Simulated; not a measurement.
# How the valence spectrum of 1T-SnSe₂ trilayer changes with photon energy

1T-SnSe₂ trilayer; a = 3.811 Å in the plane. Computed with PBEsol (a plane-wave cutoff of 420 eV and 12 × 12 × 1 k-points). Each shell's density of states is weighted with its atomic cross section and broadened (Gaussian of 0.3 eV, Lorentzian of 0.05 eV growing by 0.08 eV per eV of depth). Atoms further below the surface count less.

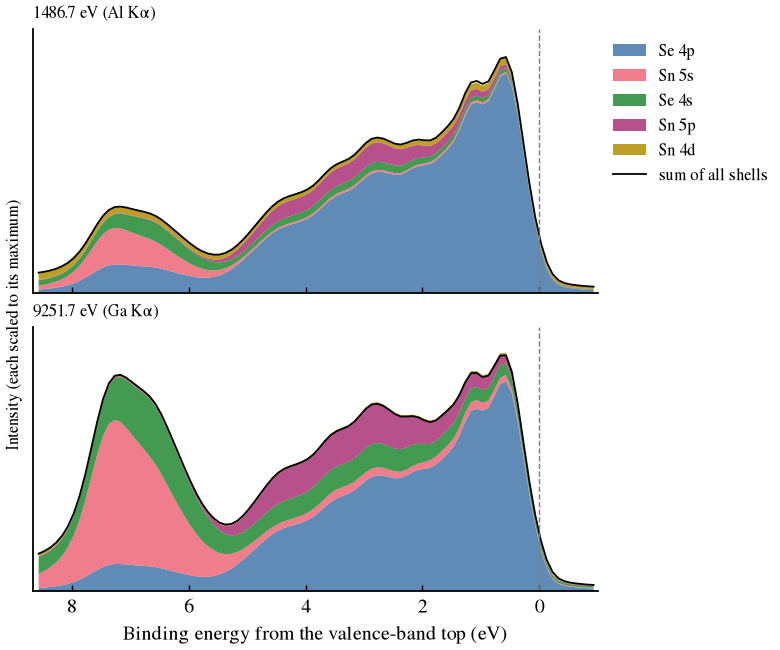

At 1486.7 eV the plotted intensity is mostly Se 4p (73 %). At 9251.7 eV the plotted intensity is a mix of Se 4p (50 %), Sn 5s (22 %) and Se 4s (17 %). The share of Sn 5s grows the most on going to the higher photon energy. Between 1486.7 and 9251.7 eV the cross section per electron falls by a factor of 140 for Se 4p and of 35 for Sn 5s. Other strong lines lie outside the plot: Se 4s at 12.3 eV and Sn 4d at 21.4 eV. Measured levels of such inner shells lie deeper. Spin–orbit coupling, left out here, splits the Sn 4d line.

The levels are Kohn–Sham ones, so measured peaks can lie elsewhere, and satellites and background are missing. The run has no spin–orbit coupling, which matters for Se and Sn.

Measured cost: 36 s on 4 threads of Arm Neoverse V1, shared host (SCF, states at listed k-points, fields at the nuclei and DOS, PBEsol, SnSe2, 9 atoms, k-mesh 12×12×1, cutoff 420 eV).
